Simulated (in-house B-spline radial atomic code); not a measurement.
**Bi¹⁰⁺: binding energies from hole states**

Aim: the cost of two holes at once in Bi¹⁰⁺, against the sum of the two single holes.

Program: in-house B-spline radial atomic code version 1. Level of theory: Dirac-Hartree-Fock, average of configuration, Fermi nucleus, basis-set limit. These are calculated values, not measurements, unless marked.

### Step 1. The atom as given

```
element       : bismuth (Z = 83)
charge        : +10
electrons     : 73
configuration : [Xe] 4f14 5d5
Hamiltonian   : Dirac-Coulomb
nucleus       : Fermi, rms radius 5.521 fm
```

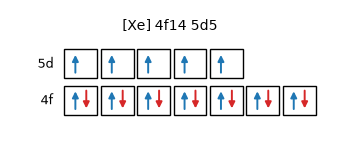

Occupation of the outer shells (arrows by Hund's rule).

The boxes draw the filling by Hund's rule, which heavy ions in jj coupling don't follow; these runs average over all states of the configuration.

The run's settings:

```ini
Z = 83
electrons = 73.0
configuration = [Xe] 4f14 5d5
hamiltonian = dirac
method = hf
spin_polarised = False
nucleus = fermi
rms_radius = 5.5211
mass_number = 209
atomic_mass = 208.980398599
speed_of_light = 137.035999084
```

This reference run was done before. Its total energy is -21537.419498 hartree, and its levels are (the highest eight at most):

```tsv
orbital	occupation	energy (eV)	<r> (bohr)
4d5/2	6	-629.94	0.4254
4f5/2	6	-346.75	0.4330
4f7/2	8	-341.05	0.4388
5s1/2	2	-338.27	0.8205
5p1/2	2	-287.34	0.8622
5p3/2	4	-259.63	0.9314
5d3/2	2	-187.38	1.058
5d5/2	3	-183.39	1.083
```

Single holes known from earlier runs (ΔSCF): 1s 91219.9 eV, 2s 16643.8 eV, 2p1/2 15961.1 eV, 4f5/2 338.63 eV, 4f7/2 333.14 eV.

### Step 2. The 2s and 4f5/2 holes

In configurations, a minus sign after the shell means j = l − 1/2 and a plus sign j = l + 1/2; the count of electrons follows.

Changes to the settings of step 1:

```diff
@@ -1,4 +1,4 @@
 Z = 83
-electrons = 73.0
-configuration = [Xe] 4f14 5d5
+electrons = 71.0
+configuration = 1s2 2s1 2p6 3s2 3p6 3d10 4s2 4p6 4d10 4f-5 4f+8 5s2 5p6 5d5
 hamiltonian = dirac
```

From the run's result record (rounded, not every field):

```text
{
  "status": "converged",
  "iterations": 10,
  "energy [hartree]": {"total": -20911.6609333, "kinetic": 24286.2101429, "nuclear": -52300.7818181, "coulomb": 7459.24631286, "exact_exchange": -356.335570899},
  "breit [hartree]": {"gaunt": 27.346, "retardation": -2.927405, "frequency_dependence": -0.6221997},
  "qed [hartree]": {"self_energy": 20.74955, "uehling": -4.473614, "wichmann_kroll": 0.2097804},
  "recoil [hartree]": 0.03222777,
  "total_with_corrections [hartree]": -20871.3465887,
  "orbitals [hartree, bohr; first row names the columns]": [
    ["name", "occ", "eps", "<r>"],
    ["1s1/2", 2.0, -3371.4211, 0.015794],
    ["2s1/2", 1.0, -625.25128, 0.065715],
    ["2p1/2", 2.0, -600.08899, 0.053714],
    ["2p3/2", 4.0, -513.83479, 0.062672],
    ["3s1/2", 2.0, -161.15362, 0.16942],
    ["3p1/2", 2.0, -150.47704, 0.15996],
    ["3p3/2", 4.0, -130.71641, 0.17609],
    ["3d3/2", 4.0, -113.07527, 0.15248],
    ["3d5/2", 6.0, -108.89013, 0.15747],
    ["4s1/2", 2.0, -45.347269, 0.37159],
    ["4p1/2", 2.0, -40.485308, 0.37153],
    ["4p3/2", 4.0, -35.508129, 0.40326],
    ["4d3/2", 4.0, -27.42661, 0.40444],
    ["4d5/2", 6.0, -26.559805, 0.41451],
    ["4f5/2", 5.0, -15.936686, 0.41396],
    ["4f7/2", 8.0, -15.738575, 0.41907],
    ["5s1/2", 2.0, -14.697297, 0.79242],
    ["5p1/2", 2.0, -12.763531, 0.82638],
    ["5p3/2", 4.0, -11.634915, 0.88914],
    ["5d3/2", 2.0, -8.8134236, 0.98775],
    ["5d5/2", 3.0, -8.6425263, 1.0087]
  ],
  "sum_r [bohr^k]": {"-1": 630.1906, "1": 27.7955, "2": 18.63028},
  "energy_minus_base [hartree]": 625.758565,
  "energy_minus_base_with_corrections [hartree]": 623.288967
}
```

Run time: 1.5 s. Hardware: 1 thread, shared host.

energy_minus_base is the energy less that of the reference run.

### Step 3. The 2p1/2 and 4f7/2 holes

Changes to the settings of step 2:

```diff
@@ -2,3 +2,3 @@
 electrons = 71.0
-configuration = 1s2 2s1 2p6 3s2 3p6 3d10 4s2 4p6 4d10 4f-5 4f+8 5s2 5p6 5d5
+configuration = 1s2 2s2 2p-1 2p+4 3s2 3p6 3d10 4s2 4p6 4d10 4f-6 4f+7 5s2 5p6 5d5
 hamiltonian = dirac
```

Main fields:

```text
{
  "status": "converged",
  "iterations": 10,
  "energy [hartree]": {"total": -20936.9861151, "kinetic": 24325.6837095, "nuclear": -52345.3567416, "coulomb": 7439.85112616, "exact_exchange": -357.164209053},
  "breit [hartree]": {"gaunt": 26.24319, "retardation": -2.786597, "frequency_dependence": -0.6046531},
  "qed [hartree]": {"self_energy": 21.97411, "uehling": -4.728603, "wichmann_kroll": 0.2209459},
  "recoil [hartree]": 0.03477419,
  "total_with_corrections [hartree]": -20896.6329526,
  "orbitals [hartree, bohr; first row names the columns]": [
    ["name", "occ", "eps", "<r>"],
    ["1s1/2", 2.0, -3375.3372, 0.015782],
    ["2s1/2", 2.0, -624.98708, 0.06548],
    ["2p1/2", 1.0, -603.12637, 0.053895],
    ["2p3/2", 4.0, -515.84802, 0.062565],
    ["3s1/2", 2.0, -161.49016, 0.16932],
    ["3p1/2", 2.0, -150.41932, 0.15982],
    ["3p3/2", 4.0, -130.90288, 0.17587],
    ["3d3/2", 4.0, -113.04944, 0.15258],
    ["3d5/2", 6.0, -108.9659, 0.15723],
    ["4s1/2", 2.0, -45.416742, 0.37124],
    ["4p1/2", 2.0, -40.525596, 0.37152],
    ["4p3/2", 4.0, -35.52239, 0.40294],
    ["4d3/2", 4.0, -27.517898, 0.40436],
    ["4d5/2", 6.0, -26.505707, 0.41439],
    ["4f5/2", 6.0, -15.951887, 0.41402],
    ["4f7/2", 7.0, -15.691316, 0.41953],
    ["5s1/2", 2.0, -14.712707, 0.79174],
    ["5p1/2", 2.0, -12.766617, 0.82622],
    ["5p3/2", 4.0, -11.640714, 0.88868],
    ["5d3/2", 2.0, -8.8169525, 0.98741],
    ["5d5/2", 3.0, -8.6408263, 1.0087]
  ],
  "sum_r [bohr^k]": {"-1": 630.7315, "1": 27.79563, "2": 18.61915},
  "energy_minus_base [hartree]": 600.433383,
  "energy_minus_base_with_corrections [hartree]": 598.002603
}
```

It took 1.5 s on 1 thread, shared host.

### Step 4. The 1s and 1s holes

Changes to the settings of step 3:

```diff
@@ -2,3 +2,3 @@
 electrons = 71.0
-configuration = 1s2 2s2 2p-1 2p+4 3s2 3p6 3d10 4s2 4p6 4d10 4f-6 4f+7 5s2 5p6 5d5
+configuration = 2s2 2p6 3s2 3p6 3d10 4s2 4p6 4d10 4f14 5s2 5p6 5d5
 hamiltonian = dirac
```

Main fields:

```text
{
  "status": "converged",
  "iterations": 10,
  "energy [hartree]": {"total": -14778.8335644, "kinetic": 16638.6138893, "nuclear": -38246.4827576, "coulomb": 7147.00457775, "exact_exchange": -317.969273858},
  "breit [hartree]": {"gaunt": 9.689076, "retardation": -0.9565306, "frequency_dependence": -0.0382911},
  "qed [hartree]": {"self_energy": 5.136709, "uehling": -0.8995649, "wichmann_kroll": 0.04209405},
  "recoil [hartree]": 0.02688086,
  "total_with_corrections [hartree]": -14765.8331909,
  "orbitals [hartree, bohr; first row names the columns]": [
    ["name", "occ", "eps", "<r>"],
    ["2s1/2", 2.0, -642.28815, 0.064565],
    ["2p1/2", 2.0, -625.52879, 0.052434],
    ["2p3/2", 4.0, -532.67563, 0.061483],
    ["3s1/2", 2.0, -165.62615, 0.16694],
    ["3p1/2", 2.0, -155.96386, 0.15662],
    ["3p3/2", 4.0, -134.77766, 0.17294],
    ["3d3/2", 4.0, -116.47084, 0.14976],
    ["3d5/2", 6.0, -111.90933, 0.1548],
    ["4s1/2", 2.0, -46.290896, 0.36623],
    ["4p1/2", 2.0, -41.658372, 0.36441],
    ["4p3/2", 4.0, -36.290623, 0.39674],
    ["4d3/2", 4.0, -28.026622, 0.39796],
    ["4d5/2", 6.0, -26.981228, 0.40857],
    ["4f5/2", 6.0, -16.010801, 0.40947],
    ["4f7/2", 8.0, -15.762654, 0.41501],
    ["5s1/2", 2.0, -14.870524, 0.78367],
    ["5p1/2", 2.0, -12.969187, 0.81413],
    ["5p3/2", 4.0, -11.771638, 0.87885],
    ["5d3/2", 2.0, -8.8817224, 0.97831],
    ["5d5/2", 3.0, -8.6938302, 1.0008]
  ],
  "sum_r [bohr^k]": {"-1": 460.8133, "1": 27.88513, "2": 18.41044},
  "energy_minus_base [hartree]": 6758.58593,
  "energy_minus_base_with_corrections [hartree]": 6728.80236
}
```

It took 1.4 s on 1 thread, shared host.

### Step 5. Results

| two holes | ΔSCF (eV) | less the two single holes (eV) |
| --- | --- | --- |
| 2s and 4f5/2 | 17027.8 | 45.30 |
| 2p1/2 and 4f7/2 | 16338.6 | 44.39 |
| 1s and 1s | 183910.5 | 1470.59 |

What this shows: Two holes cost more than the sum of each, because the second electron leaves a more charged ion. The excess runs from 44.4 eV (2p1/2 and 4f7/2) to 1470.6 eV (1s and 1s); it tends to be largest where both holes are compact. Values are for the free ion, measured from the vacuum level.
